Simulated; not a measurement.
# Charge state 0 of Ge_Ga in GaBO3 (R-3c), part 2 of 2

Aim: the structure, spin and electronic states of Ge_Ga in GaBO3 (R-3c) with charge 0. The model is a cell of 80 host atoms with 1 Ga taken out and 1 Ge put in.

Plane-wave PAW DFT, PBEsol; relaxation and single points of a defect supercell.

So far: The structure; Relaxation, PBEsol.

## 3. Single point on the relaxed structure

Level of this step: plane-wave PAW DFT, PBEsol; single point of a neutral defect supercell on the structure relaxed with PBEsol.

Defect states can disperse in a cell of this size, so the energy is taken again at a 2×2×2 shifted mesh, on the relaxed structure. This run also reports how far each state near the gap is spread, and the spin density at the nuclei.

The sampling is now a 2×2×2 shifted mesh.

q0_M1.point/input.yaml

```yaml
crystal:
  checkpoint: "../q0_M1.relax.run"
  host: checkpoint
basis:
  ecutwfc: 420
  xc_grid: 2
hamiltonian:
  xc: pbesol
kpoints:
  mp_grid: { grid: [2, 2, 2], shift: [0.5, 0.5, 0.5] }
magnetization:
  spin_polarized: true
  initial_magnetization: 1
  spin_locking: { lock_magnetization: hard }
scf:
  occupations: { method: fermi_dirac, width: 0.01 }
  max_iter: 80
output:
  forces: true
  eigenvalues: true
  charged_corrections:
    epsilon: [3.9, 3.9, 3.48]
    static_epsilon: [10.39, 10.39, 11.08]
    defect_position: [0.5, 0.5, 0.5]
  eigenstates: { localisation: true }
  populations: true
  efg: {}
  band_densities: [{ bands: [v1, v1] }, { bands: [c1, c1] }]
  write_density: true
  write_potential: true
  volumetric_format: npy
checkpoint:
  read: "../q0_M1.relax.run"
  write: "../q0_M1.point.run"
  compress: false
  write_wavefunctions: false
  write_every: 100000
```

The run is started by

```console
> dft run input.yaml --threads 4 --pin off --max-ram 7536MiB --backend cpu --events-out ev --progress --plain --runs-dir out
```

Numbers of over 12 decimals in the logs are rounded to 6 here.

Log:

```text
[...]
crystal.checkpoint: the structure is that of <dir>, a `relax` run, at its step 5: its result, under pbesol at a charge of 0 e; 80 atoms read, 0 with a starting moment; crystal.structure_sha256 for this input is
[...]
Crystal: 80 atoms, lattice volume = 688.139 Å³
Basis set: ecut = 420 eV, 13447 PW (Γ), exchange–correlation on 150×150×150 points (8 copies of the dense FFT grid, shifted against one another)
Bands: 353, of which v1, the nominal top of the filled ones, is band 273 counted from 1 (272 counted from 0)
Symmetry: 1 space group operations
[...]
k-points: 4 of 8 (time reversal used)
[...]
Stability of the state it starts from, as read at its close in the collinear treatment: not read negative (Ritz values of 1 − χ₀K, real part plus size of imaginary part, from 1.0 to 1.3, by its mixing steps under no symmetry); [...]
Starting moments: Σ|m| = 1 μB on 80 of 80 sites; this step starts from the density that it was given
[...]
iter 1 solved again at ethr=3.04e-6 eV; its pass at ethr=3.10e-3 eV (dr2=1.66e-2 eV) is discarded
[...]
SCF iter   8: F=-89815.140208 eV  HF=-89815.140208 eV  |F-HF|=2.72e-9  |Δ(HF+E_count)|=   1.79e-9  Δρ=4.89e-7 (↑4.48e-7 ↓4.89e-7)  dr2=4.39e-9  dr2_m=6.82e-11  M=1.000 μB ∫|m|=1.109 μB  ethr=6.29e-12  ⟨swp⟩=7.6  Hψ=13815  notcnv=0
SCF 1 converged in 8 iterations: F = -89815.140208 eV  dr2 = 4.39e-9
[...]
SCF converged after 8 iterations
[...]
Magnetization: 1.0000 μB (273.0000 up, 272.0000 down)
Absolute magnetization: 1.0494 μB (∫|ρ↑−ρ↓|, with the PAW one-centre terms)
[...]
Per-site moments (μB) at R_I (Å): [(0.000371753, 0.819299), (-9.827096092041861e-7, 0.821313), (0.000225262, 0.569644), [... 77 left out ...]
Free energy (F): -89815.140208 eV
[...]
Internal energy: -89815.140208 eV  (E = F + TS)
E sigma→0 (E₀):  -89815.140208 eV
Fermi energy:    10.982418 (↑ 11.512049, ↓ 9.326114) eV
[...]
--- Forces (eV/Å), atoms counted from 1 ---
  atom   1  Ga     0.00082698     0.00071221    -0.00253182
  atom   2  Ga    -0.00021905     0.00077757     0.00045120
  [... 12 atoms left out ...]
  atom  15  O      0.16287526    -0.12321421    -0.12512961
  [... 11 atoms left out ...]
  atom  27  O     -0.18582092    -0.08031210    -0.12457463
  [... 5 atoms left out ...]
  atom  33  B      0.04399297     0.08781441     0.00396019
  [... 4 atoms left out ...]
  atom  38  O     -0.02524026    -0.20317241     0.12542571
  [... 7 atoms left out ...]
  atom  46  O      0.02321544     0.20252550    -0.12672473
  [... 6 atoms left out ...]
  atom  53  B     -0.09923673    -0.00721472     0.00406846
  [... 5 atoms left out ...]
  atom  59  O      0.18881563     0.08144793     0.12645053
  [... 3 atoms left out ...]
  atom  63  B      0.05465788    -0.08431091     0.00328058
  [... 6 atoms left out ...]
  atom  70  O     -0.16383391     0.12308355     0.12766113
  [... 1 atom left out ...]
  atom  72  Ge    -0.00054949    -0.00118136    -0.00266796
  [... 8 atoms left out ...]
  max |Σ_I F_I| component: 1.01e-6 eV/Å
--- PAW observables at the nuclei: V_zz in 10²¹ V/m², potentials from the cell's mean, atoms counted from 1 ---
  [... 28 lines on atoms farther from the defect left out ...]
  atom  15  O  V_zz =    -9.266612   η = 0.0435   by run symmetry: allowed
            electrostatic potential = -623.857721 V   contact ρ = 2142.314643 e/Å³   contact ρ_s (e/Å³): all electrons +1.185517, valence +1.272067
  [... 22 lines on atoms farther from the defect left out ...]
  atom  27  O  V_zz =    -9.264978   η = 0.0437   by run symmetry: allowed
[...]
atom  33  B  V_zz =    +2.610954   η = 0.0395   by run symmetry: allowed
[...]
atom  38  O  V_zz =    -9.265361   η = 0.0438   by run symmetry: allowed
[...]
atom  46  O  V_zz =    -9.268159   η = 0.0435   by run symmetry: allowed
[...]
atom  53  B  V_zz =    +2.610909   η = 0.0396   by run symmetry: allowed
[...]
atom  59  O  V_zz =    -9.267624   η = 0.0433   by run symmetry: allowed
[...]
atom  63  B  V_zz =    +2.611046   η = 0.0399   by run symmetry: allowed
[...]
atom  70  O  V_zz =    -9.268646   η = 0.0437   by run symmetry: allowed
[...]
atom  72  Ge V_zz =    -1.754249   η = 0.0052   by run symmetry: allowed
[...]
--- Band table (eV; the first three rows and the last of 8) ---
[...]
[... further k-points left out ...]
--- Löwdin populations: 80 sites ---
  site symbol       q [e]    m [muB]
     0     Ga     11.9719     0.0012
     1     Ga     11.9699     0.0000
  [... 12 atoms left out ...]
    14      O      6.4890     0.0658
  [... 11 atoms left out ...]
    26      O      6.4890     0.0658
  [... 5 atoms left out ...]
    32      B      2.4214     0.0059
  [... 4 atoms left out ...]
    37      O      6.4890     0.0658
  [... 7 atoms left out ...]
    45      O      6.4890     0.0658
  [... 6 atoms left out ...]
    52      B      2.4214     0.0059
  [... 5 atoms left out ...]
    58      O      6.4890     0.0657
  [... 3 atoms left out ...]
    62      B      2.4214     0.0059
  [... 6 atoms left out ...]
    69      O      6.4890     0.0658
  [... 1 atom left out ...]
    71     Ge     12.8149     0.4291
  [... 8 atoms left out ...]
  spilling = 0.004498 (of n_electrons = 545.000000)
--- Band densities, each state counted as filled ---
  window                                       electrons  max residual (eV)  cut levels
  bands: [v1, v1]                    1.000000 + 1.000000             2.0e-4           0
  bands: [c1, c1]                    1.000000 + 1.000000             4.8e-4           0
```

Wall time 2.9 min (4 threads of Arm Neoverse V2, shared host); peak memory 5 GiB; 12 min of CPU time.

Under PBEsol at a 2×2×2 shifted mesh the largest force component on this structure is 0.20 eV/Å, so it isn't at rest in these settings.

From eigenstates.tsv, first k-point; energies on the run's zero. The participation number counts the atoms that a state is spread over, of 80; bands count from 0.

| spin | band | energy (eV) | occupation | participation | largest share on | share |
| --- | --- | --- | --- | --- | --- | --- |
| down | 266 | 7.513 | 1.00 | 36.0 | O58 | 0.05 |
| down | 267 | 7.516 | 1.00 | 28.8 | O27 | 0.07 |
| down | 268 | 7.517 | 1.00 | 28.7 | O15 | 0.06 |
| down | 269 | 7.550 | 1.00 | 27.9 | O28 | 0.06 |
| down | 270 | 7.605 | 1.00 | 40.5 | O27 | 0.04 |
| down | 271 | 7.605 | 1.00 | 40.5 | O46 | 0.04 |
| down | 272 | 11.040 | 0.00 | 9.4 | Ge72 | 0.28 |
| down | 273 | 12.127 | 0.00 | 56.2 | Ga2 | 0.05 |
| down | 274 | 12.634 | 0.00 | 54.1 | Ga12 | 0.04 |
| down | 275 | 13.446 | 0.00 | 51.7 | Ga61 | 0.04 |
| down | 276 | 13.446 | 0.00 | 51.7 | Ga21 | 0.05 |
| up | 267 | 7.495 | 1.00 | 31.9 | O18 | 0.06 |
| up | 268 | 7.504 | 1.00 | 36.3 | O58 | 0.05 |
| up | 269 | 7.542 | 1.00 | 27.7 | O28 | 0.06 |
| up | 270 | 7.591 | 1.00 | 40.4 | O19 | 0.04 |
| up | 271 | 7.591 | 1.00 | 40.4 | O56 | 0.03 |
| up | 272 | 10.695 | 1.00 | 8.2 | Ge72 | 0.30 |
| up | 273 | 12.099 | 0.00 | 57.7 | Ga2 | 0.05 |
| up | 274 | 12.591 | 0.00 | 55.8 | Ga12 | 0.04 |
| up | 275 | 13.419 | 0.00 | 51.6 | Ga61 | 0.04 |
| up | 276 | 13.419 | 0.00 | 51.7 | Ga21 | 0.05 |
| up | 277 | 13.527 | 0.00 | 45.6 | B73 | 0.05 |

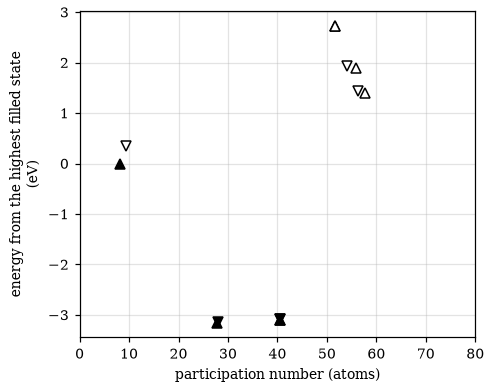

States next to the filling edge at the first k-point: energy against spread. Filled marks are occupied, open marks empty; triangles up and down are the spins.

Under PBEsol at the first k-point of a 2×2×2 shifted mesh, the highest filled state is spin up, spread over 8 of 80 atoms, and the lowest empty one, 0.35 eV above it, is spin down, spread over 9 of 80 atoms.

Löwdin populations of the atoms near the centre, and their excess over far atoms of the same element, which can also hold differences between inequivalent host sites (the log counts sites from 0):

| atom | distance from the centre (Å) | electrons | excess |
| --- | --- | --- | --- |
| Ge72 | 0.00 | 12.815 | - |
| O15 | 2.05 | 6.489 | 0.002 |
| O27 | 2.05 | 6.489 | 0.002 |
| O46 | 2.05 | 6.489 | 0.002 |
| O38 | 2.05 | 6.489 | 0.002 |
| O70 | 2.05 | 6.489 | 0.002 |
| O59 | 2.05 | 6.489 | 0.002 |
| B33 | 2.92 | 2.421 | 0.006 |

The largest moments in the atoms' spheres: Ge72 0.23, O27 0.05, O15 0.05, O70 0.05, O38 0.05, O46 0.05 μB.

Contact couplings A = (2/3) μ0 ge μB gN μN ρs / (2S h), for each element's most abundant magnetic isotope:

| atom | isotope | distance from the centre (Å) | contact spin density (e/Å³) | A (MHz) |
| --- | --- | --- | --- | --- |
| Ge72 | 73Ge | 0.00 | 63.4 | -1469.8 |
| O38 | 17O | 2.05 | 1.19 | -106.5 |
| O15 | 17O | 2.05 | 1.19 | -106.5 |
| O27 | 17O | 2.05 | 1.19 | -106.5 |
| O70 | 17O | 2.05 | 1.19 | -106.5 |
| O46 | 17O | 2.05 | 1.18 | -106.4 |
| O59 | 17O | 2.05 | 1.18 | -106.4 |
| Ga21 | 69Ga | 3.57 | 0.463 | 73.8 |
| Ga61 | 69Ga | 3.57 | 0.463 | 73.8 |
| Ga31 | 69Ga | 3.57 | 0.463 | 73.8 |

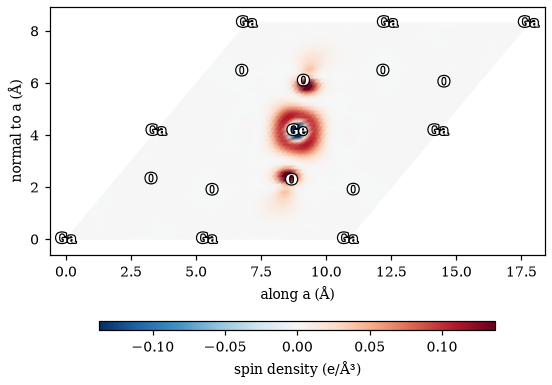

Spin density in the ac plane at fractional y = 0.500, through the centre, with atoms of O and Ga and Ge within 0.45 Å of it.

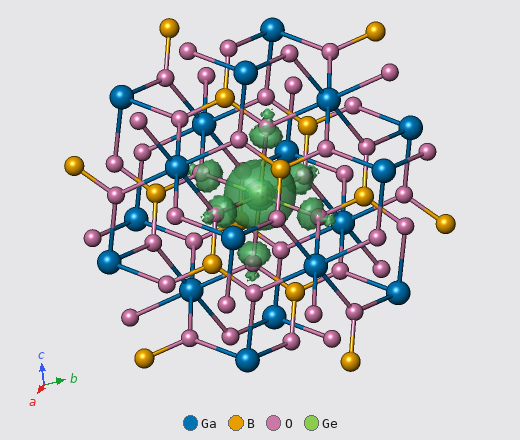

Surfaces of spin density = ±0.051 e/Å³, which hold about 50 % of the integral of its size. The two colours are the two signs. Atoms within 5.5 Å of the centre are drawn.

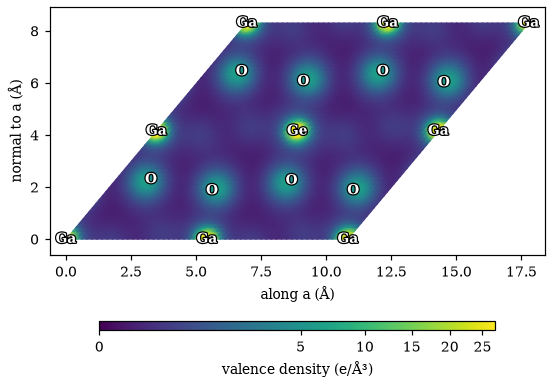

Valence density in the ac plane at fractional y = 0.500, through the centre, with atoms of O and Ga and Ge within 0.45 Å of it. It is the smooth field of the valence electrons, not physical close to the nuclei. The colour scale is stretched toward low values.

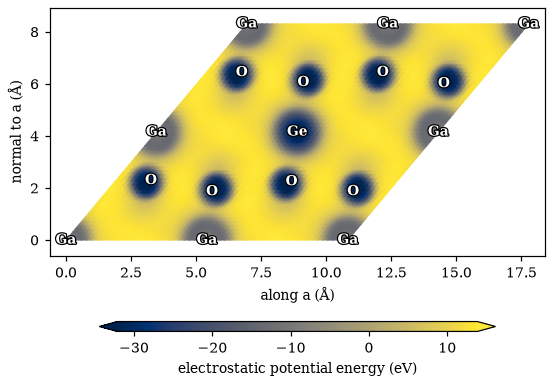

Electrostatic potential energy in the ac plane at fractional y = 0.500, through the centre, with atoms of O and Ga and Ge within 0.45 Å of it. With pseudopotentials it is smooth inside the atoms' cores, unlike the true potential.

## 4. Summary of results

* charge: 0
* total moment: 1.00 μB, locked in the input
* energy gained in the first finished relaxation of this state as set up: 2.50 eV, from the randomly displaced start
* largest displacement from the ideal sites: 0.06 Å
* neighbours of Ge72: O 2.05, O 2.05, O 2.05, O 2.05, O 2.05, O 2.05 Å
* move of Ge72 off its site: 0.00 Å
* highest filled state at the first k-point: spin up, spread over 8 of 80 atoms
* lowest empty state at the first k-point: 0.35 eV above it, spin down, spread over 9 of 80 atoms
* largest moment in an atom's sphere: 0.23 μB on Ge72

At charge 0 the cell relaxes by 2.50 eV from its start (a figure that depends in part on that start) in its first finished relaxation; after the last one (PBEsol) atoms stand up to 0.06 Å from the ideal sites; at the first k-point the highest filled state is spread over 8 of 80 atoms and the lowest empty one lies 0.35 eV above it. place-levels (PBEsol) holds charge 0 at 1 μB, and puts (+1/0) at 3.51 eV above the valence top, with a gap of 4.17 eV. The energy fell by 2.497 eV from the randomly displaced start; against the sites as typed, O27 ends farthest off, by 0.06 Å, once the mean shift is taken out. Limits: PBEsol makes the gap too small and tends to spread out bound carriers; force components of up to 0.20 eV/Å remain in a run at the final settings.

[Logs are printed without paths, hosts, clocks, repeated set-up lines and the standing remarks that a program may print on its own settings, such as how far it seeks lower states.]

[Hosts, paths, dates, database ids (printed as entryN), source tags and the programs' standing remarks are cut or masked in the printed files.]

[A defect's name tells the site on which it was built; relaxed atoms can leave that site.]

[For some hosts the program warned that the k-mesh of the response run may be too coarse for force constants and the static dielectric constant; such warnings are not shown here.]
